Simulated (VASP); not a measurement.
# Spin-resolved density of states of Mn₃O₄

Hausmannite (Mn₃O₄), tetragonal, space group I4₁/amd (No. 141), with a = 5.826 Å and c = 9.414 Å. Computed with PBEsol+U in VASP (10 × 10 × 10 k-points). An effective U acts on Mn d (4 eV). Moments: Mn 4.6 and 3.9 μB, all in one direction; whether another order lies lower isn't shown here. Projections count the spheres around the atoms.

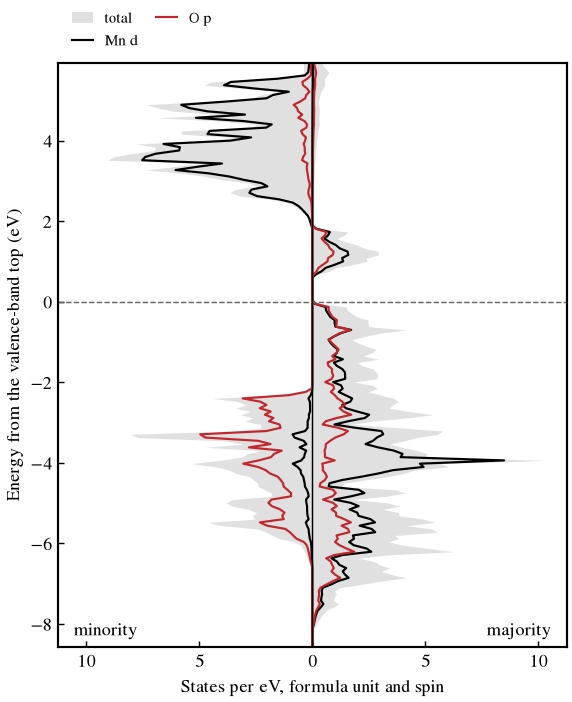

The net spin moment, the surplus of filled majority states, is 13.00 μB per formula unit. The gap is 0.7 eV wide, both spins counted. Averaged over filled and empty states, the Mn d states of the two spins are centred at −3.5 and 3.3 eV, an exchange splitting of 6.8 eV, to which U adds.

Measured cost: 12 min on 8 MPI ranks of Intel Xeon Platinum 8375C at 2.90GHz (Ice Lake), shared host (VASP, SCF and DOS, PBEsol+U, spin-polarised, Mn3O4, 14 atoms, k-mesh 10×10×10, cutoff 520 eV).
